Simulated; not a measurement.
# TeO₂: crystal structure

TeO₂ (space group P4₁2₁2, No. 92); a = 4.997 Å and c = 7.654 Å. Cell and atoms were relaxed with PBE.

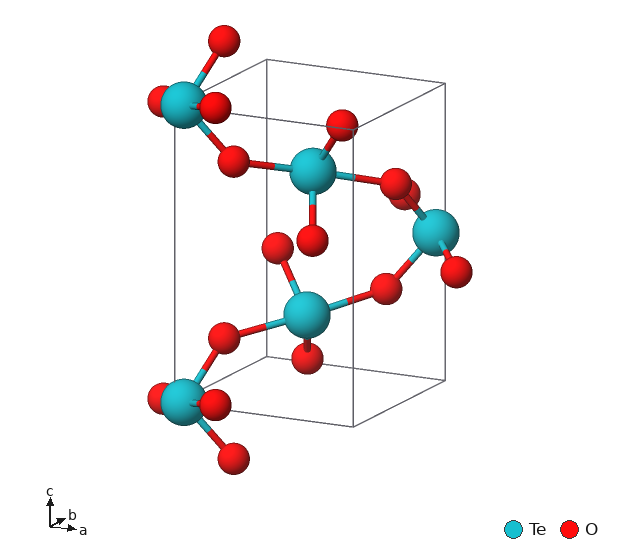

The frame is the conventional cell. Atoms beyond the cell are drawn where they complete the neighbours of those inside.

Around each Te lie four O, two at 1.91 Å and two at 2.17 Å. Each O is bound to two Te. Taken together, the bonds run through the whole crystal in three dimensions.

The conventional cell holds 4 formula units in 191.1 Å³, which makes a density of 5.55 g/cm³. The relaxed cell's volume is 8.6 % larger than the measured one.

The run (cell relaxation, PBE, TeO2, 12 atoms, k-mesh 6×6×4, cutoff 420 eV) took 47 s on 4 threads of Intel Xeon 6975P-C (Granite Rapids), shared host.
